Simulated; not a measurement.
**Single-point calculation of BN**

BN (R3m, 4 atoms in the cell), computed with DFT PBEsol, scalar-relativistic, plane waves, PAW, PAW set soft_1, no spin polarisation.

The structure derives from a Materials Project entry.

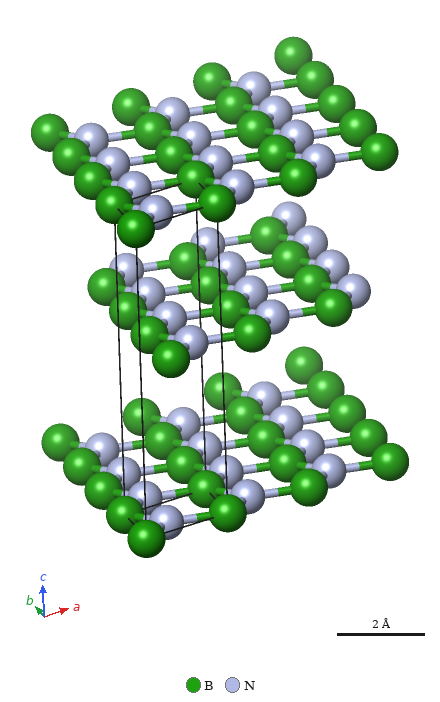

Fig. 1: The structure (ball-and-stick view of the cell of the calculation, repeated 3 × 4 × 1, seen slightly off an axis).

**The input**
```yaml
crystal:
  lattice:
    - [1.2518292464, -2.1682318572, 0.0]
    - [2.5036584929, 0.0, 0.0]
    - [1.2518292464, -0.7227439524, 6.9928550799]
  atoms:
    - { symbol: B, position: [0.5001907033, 0.5001907033, 0.4994278902] }
    - { symbol: B, position: [0.0001907033, 0.0001907033, 0.9994278902] }
    - { symbol: "N", position: [0.8335927967, 0.8335927967, 0.4992216098] }
    - { symbol: "N", position: [0.3335927967, 0.3335927967, 0.9992216098] }
basis:
  ecutwfc: 520.0
kpoints:
  mp_grid: { grid: [12, 12, 10] }
hamiltonian:
  xc: pbesol
  pseudopotentials: { kind: paw, paw: { folder: soft_1 } }
scf:
  occupations: { method: gaussian, width: 0.05 }
output:
  forces: true
  stress: true
  eigenvalues: true
  write_density: true
  write_potential: true
  elf: true
  volumetric_format: npy
```

Launch command:
```bash
dft run input.yaml --threads 1 --pin off --max-ram 2048MiB --backend cpu --events-out ev --progress --plain --runs-dir out
```

**Log**
```
Warning: [file] the record states the generating functional pbe (its physics header spells it `PBE`), which answers neither for hamiltonian.xc's functional nor for the pbesol family's — results may be inconsistent (PPs are generated against a specific XC)
Warning: [file] the record states the generating functional pbe (its physics header spells it `PBE`), which answers neither for hamiltonian.xc's functional nor for the pbesol family's — results may be inconsistent (PPs are generated against a specific XC)
Warning: crystal.symmetry: narrowed to the stabiliser of the k-point mesh — unitary ops 12 → 4; excluded 8 operations that carry a point of the 12×12×10 mesh (shift [0, 0, 0]) off the mesh (the run samples exactly the mesh kpoints.mp_grid names, as under crystal.symmetry.detect: false, and its converged state has the mesh's symmetry, not the crystal's; ε∞, the Born charges and the force constants of a linear response (`dielectric:` by the response, `phonons.method: dfpt`) are averaged over those of the crystal's operations that the state keeps within a tolerance, where `mesh_tensors`, `unaveraged_element` or `gamma_mean_max_change_ev_ang2` stands beside them; a row that `dielectric.field_direction` solves alone is averaged likewise, with nothing beside; a Γ-centred mesh of equal divisions is mapped onto itself by every operation and keeps the whole group, as does a half-shifted one under kpoints.further_shifts: images)
Engine: dft, aarch64-unknown-linux-gnu
Pseudopotentials: kind: paw
Pseudopotential: B, paw, valence charge 3, recommended cutoff 420 eV (normal), [file]
Pseudopotential: N, paw, valence charge 5, recommended cutoff 420 eV (normal), [file]
Functional definition: PBEsol
  exchange = pbesol_x
  correlation = pbesol_c
Crystal: 4 atoms, lattice volume = 37.961 Å³
Basis set: ecut = 520 eV, 1029 PW (Γ), exchange–correlation on 40×40×108 points (8 copies of the dense FFT grid, shifted against one another)
Bands: 12, of which v1, the nominal top of the filled ones, is band 8 counted from 1 (7 counted from 0)
Symmetry: 4 space group operations
k-points: 398 of 1440 (time reversal used)
Non-local potential: B, projectors of the file, l = 0: 2, l = 1: 2, l = 2: 1
Non-local potential: N, projectors of the file, l = 0: 2, l = 1: 2, l = 2: 1
PAW form: soft (Blöchl's): semilocal exchange-correlation on the pseudo side does not see the compensation charge
PAW frozen core: B, regenerated for the run's functional, and the local potential with it (the file was generated under x = pbe(κ = 0.804, μ = 0.2195149727645171), c = pbe(β = 0.06672455060314922))
PAW frozen core: N, regenerated for the run's functional, and the local potential with it (the file was generated under x = pbe(κ = 0.804, μ = 0.2195149727645171), c = pbe(β = 0.06672455060314922))
PAW one-centre angular grid: B, 110 points (default); XC on 64 Gauss nodes
PAW one-centre angular grid: N, 110 points (default); XC on 64 Gauss nodes
Initial density: superposition of atomic densities (chi_scale 0.1, normalization cell, long waves kept (reshape's long-wave potential 0.01 eV rms))
Initial wavefunctions: pseudopotential atomic-orbital guess
Functional: x = pbesol(κ = 0.804, μ = 0.12345679012345678), c = pbesol(β = 0.046)
SCF iter   1: F=—  HF=-1070.160039 eV  |F-HF|=—  |Δ(HF+E_count)|=         —  Δρ=1.38e-1  dr2=7.19e0  ethr=3.10e-3  ⟨swp⟩=5.9  Hψ=28880  notcnv=0
preconditioner: auto → none  [insulator: Δε(μ)=5.687 eV  Ē_g=16.911 eV  σ=0.050 eV  W_gap=1.00  n_scr=4 (ndim 8)  ℏωp=24.1 eV  f_vac=0.000  D(μ)=0.00/eV (n_scr^D=0)  ε∞_Penn≈3.0]
SCF iter   2: F=—  HF=-1067.843249 eV  |F-HF|=—  |Δ(HF+E_count)|=    2.32e0  Δρ=6.70e-2  dr2=9.15e-1  ethr=3.10e-3  ⟨swp⟩=3.2  Hψ=14664  notcnv=0
SCF iter   3: F=—  HF=-1067.596266 eV  |F-HF|=—  |Δ(HF+E_count)|=   2.47e-1  Δρ=2.19e-2  dr2=1.03e-1  ethr=3.10e-3  ⟨swp⟩=2.3  Hψ=10925  notcnv=0
SCF iter   4: F=—  HF=-1067.578897 eV  |F-HF|=—  |Δ(HF+E_count)|=   1.74e-2  Δρ=7.89e-3  dr2=1.31e-2  ethr=6.41e-4  ⟨swp⟩=2.1  Hψ=7764  notcnv=0
SCF iter   5: F=—  HF=-1067.577536 eV  |F-HF|=—  |Δ(HF+E_count)|=   1.36e-3  Δρ=1.10e-3  dr2=2.18e-4  ethr=8.19e-5  ⟨swp⟩=2.7  Hψ=8333  notcnv=0
SCF iter   6: F=—  HF=-1067.577572 eV  |F-HF|=—  |Δ(HF+E_count)|=   3.61e-5  Δρ=1.46e-4  dr2=5.07e-6  ethr=1.36e-6  ⟨swp⟩=2.0  Hψ=7408  notcnv=0
SCF iter   7: F=—  HF=-1067.577574 eV  |F-HF|=—  |Δ(HF+E_count)|=   2.31e-6  Δρ=9.03e-6  dr2=2.22e-8  ethr=6.25e-10  ⟨swp⟩=8.8  Hψ=40354  notcnv=0
SCF iter   8: F=-1067.577574 eV  HF=-1067.577574 eV  |F-HF|=7.28e-10  |Δ(HF+E_count)|=   4.67e-9  Δρ=2.21e-6  dr2=1.44e-9  ethr=1.39e-10  ⟨swp⟩=5.4  Hψ=26309  notcnv=0
SCF 1 converged in 8 iterations: F = -1067.577574 eV  dr2 = 1.44e-9
  greatest PAW one-centre occupation: 0.797 electrons in one spin orbital (limit 2), on the N atom at site 3 (counted from 0), in its partial waves of l = 0
```

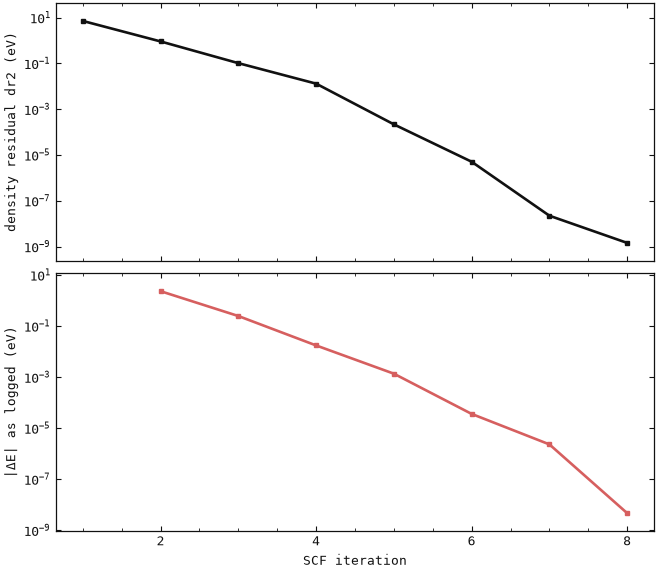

Fig. 2: Convergence of the self-consistent field: density residual dr2 and size of the energy change against the SCF iteration. The residual falls at every step.

```
SCF converged after 8 iterations
Free energy (F): -1067.577574 eV
Harris-Foulkes:  -1067.577574 eV  (|F-HF|=7.28e-10)
Internal energy: -1067.577574 eV  (E = F + TS)
E sigma→0 (E₀):  -1067.577574 eV
Fermi energy:    6.237983 eV
--- Per-component energies (eV) ---
  E_band       = -47.823623
  E_kinetic    = 361.398815
  E_local      = -711.453830  (includes V_loc(G=0)·N_el)
  E_nonlocal   = 86.741956
  E_hartree    = 244.331629
  E_xc         = -181.921580
  E_vxc        = -225.371654  (∫ρ·V_xc dr)
  E_paw        = -398.293888  (= ΣΔE_a)
  E_vpaw       = -47.802264  (= ΣTr[D̂ρ^β])
  E_aug_tail   = -0.000066  (compensation charges beyond the density's cutoff)
  E_ewald      = -468.466230
  E_core_change = 0.085619  (= ΣΔE_core)
  E_smearing   = -0.000000  (= −TS)
  E_closure    = -0.000000  (closes the sum)
  Σ components = -1067.577574   (vs F -1067.577574, Δ=0.00e0)
--- Forces (eV/Å), atoms counted from 1 ---
  atom   1  B      0.00000058    -0.00000034     0.00008540
  atom   2  B      0.00000058    -0.00000034     0.00008540
  atom   3  N     -0.00000056     0.00000032    -0.00012913
  atom   4  N     -0.00000056     0.00000032    -0.00012913
  max |Σ_I F_I| component: 8.75e-5 eV/Å
--- Stress (GPa, compression-positive) ---
       -0.016990      -0.000001       0.000001
       -0.000001      -0.016992      -0.000000
        0.000001      -0.000000       0.004011
  P = ⅓ Tr σ = -0.0100 GPa (-0.100 kbar)
--- Band table (eV; the first three rows and the last of 398) ---
  k-point 0: bands = ["-13.5889", "-13.3876", "-1.9471", "-0.2753", "2.8212", "2.8212", "2.8331", "2.8331", "8.8990", "13.6596", "15.6825", "15.6825"]
  k-point 1: bands = ["-13.5842", "-13.3928", "-1.9132", "-0.3266", "2.8215", "2.8215", "2.8328", "2.8328", "9.0007", "13.4854", "15.6838", "15.6838"]
  k-point 2: bands = ["-13.5704", "-13.4077", "-1.8133", "-0.4711", "2.8223", "2.8223", "2.8320", "2.8320", "9.2950", "13.0306", "15.6876", "15.6876"]
  k-point 397: bands = ["-10.3739", "-10.3739", "-4.7653", "-4.7653", "0.0099", "0.0099", "3.1705", "3.1705", "8.9274", "8.9274", "13.8106", "13.8106"]
```

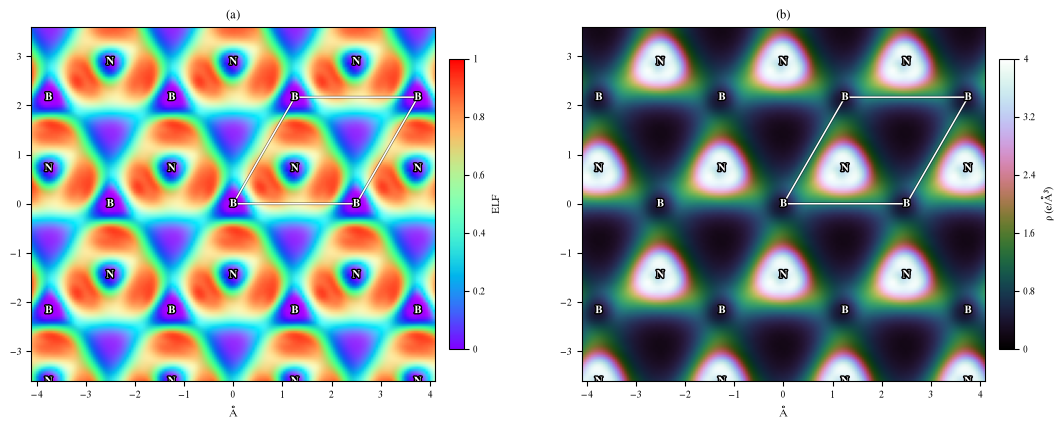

Fig. 3: (a) ELF; (b) valence electron density on the (001) plane of the calculation cell. Atoms in the plane: B and N. B–N (1.45 Å): the density is about 1.8 e/Å³ at the midpoint; the ELF peaks at about 0.95 between the atoms (a polar covalent bond). Away from the nuclei the density in this plane falls to 0.14 e/Å³ at its lowest. The fields are those of the smooth PAW valence density.

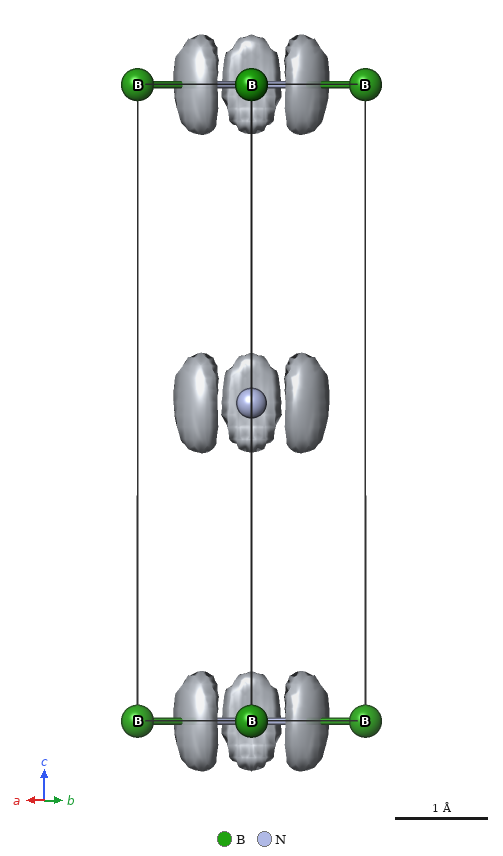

Fig. 4: Isosurface of the electron localisation function at 0.85 (grey), seen along [110]. Core shells and regions of very low density are left out. Sticks mark near contacts. The outline is the calculation cell. Profiles from the grid: B–N (1.45 Å): the ELF peaks at about 0.95 between the atoms, which marks a polar covalent bond.

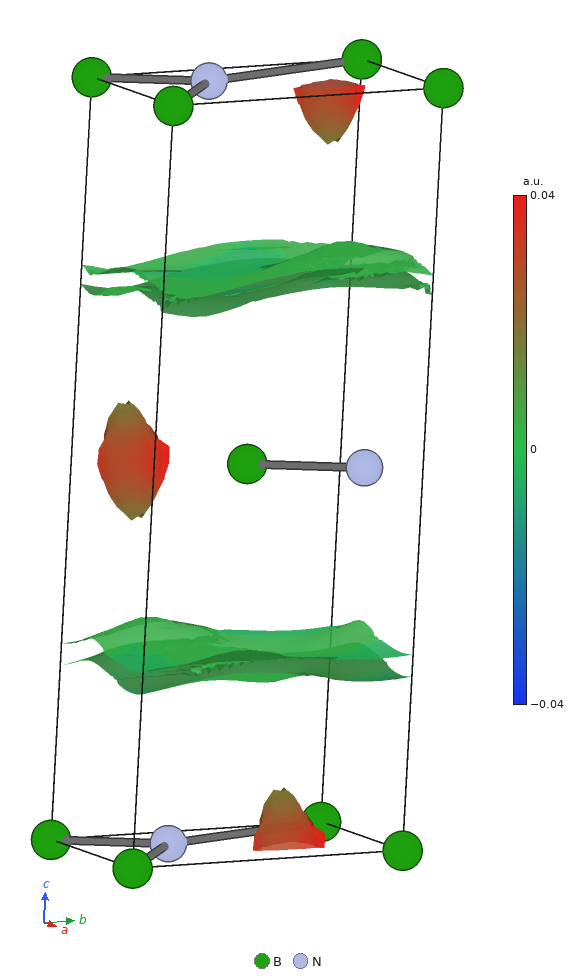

Fig. 5: Non-covalent interaction (NCI) plot: the surface where the reduced density gradient is 0.5, for densities under 0.05 a.u., coloured by sign(λ₂)ρ; seen slightly off an axis. The outline is the calculation cell. Sheets between layers or molecules: weak, van der Waals-like contact (green) (×2); inside the ring or cage of B and N: steric crowding (red) (×2).

**Key numbers**

| quantity | value |
| --- | --- |
| outcome | converged |
| space group (tolerance 0.01 Å) | R3m (160) |
| electrons treated | 16 |
| free energy | −1067.5776 eV |
| Fermi energy | 6.238 eV |
| gap on the k-point mesh | 4.25 eV |
| pressure | −0.01 GPa |
| largest force (length of the vector) | under 0.001 eV/Å |
| hardware | 1 thread of Arm Neoverse N1, 98 GiB of memory available, shared host |
| wall time | 76 s |
| peak memory | 0.53 GiB |

**Notes**

Warnings of the run: the PAW datasets were made with another functional; the k-point mesh lowers the symmetry that the run can use.
